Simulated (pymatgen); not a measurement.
# X-ray and neutron powder patterns of VO₂

VO₂ in the orthorhombic space group Pnma, a = 9.390 Å, b = 2.930 Å and c = 4.890 Å. Both patterns were computed from this one structure by kinematic theory, for Co Kα radiation (1.7903 Å) and neutrons of 1 Å (nuclear scattering alone). The axis Q = 4π sin θ/λ doesn’t depend on the wavelength, so lines of the same planes stand at the same place.

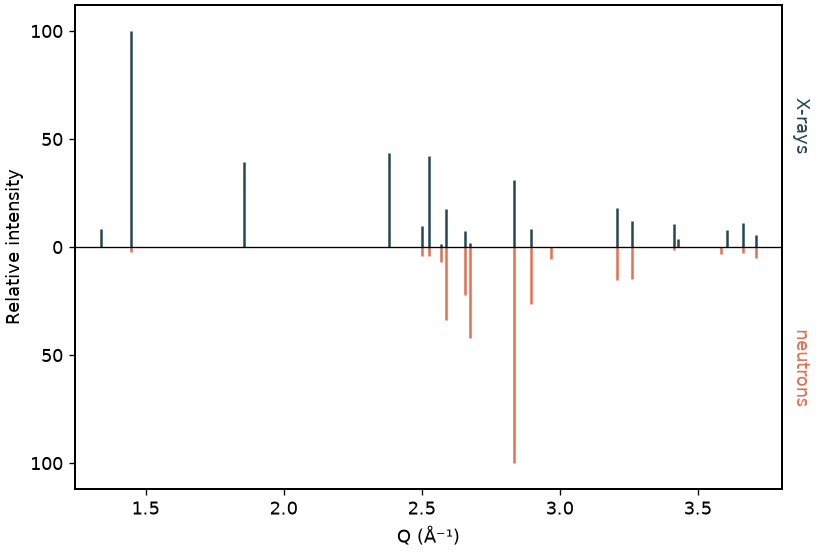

In the range that both cover, (101) (d = 4.337 Å) is the strongest line with X-rays and (211) (d = 2.216 Å) with neutrons. (211) goes from 31 % with X-rays to 100 % with neutrons. (101) goes from 100 % with X-rays to 3 % with neutrons. X-rays scatter from electrons, so V with 23 of them outweighs O with 8, and the atoms' scattering falls off towards high Q. Neutrons scatter from nuclei, without such a fall-off, and with scattering lengths that have nothing to do with the number of electrons: −0.4 fm for V and 5.8 fm for O. The negative sign of V means a phase opposite to that of the other nuclei. Both patterns are scaled to their strongest line in the range shown; lines under about 1 % are missing.

Wall times of the underlying runs (pymatgen, VO2), all on 1 thread of Arm Neoverse V1, shared host:

| run | wall time |
| --- | --- |
| X-ray powder pattern | 1.6 s |
| neutron powder pattern | 1.5 s |
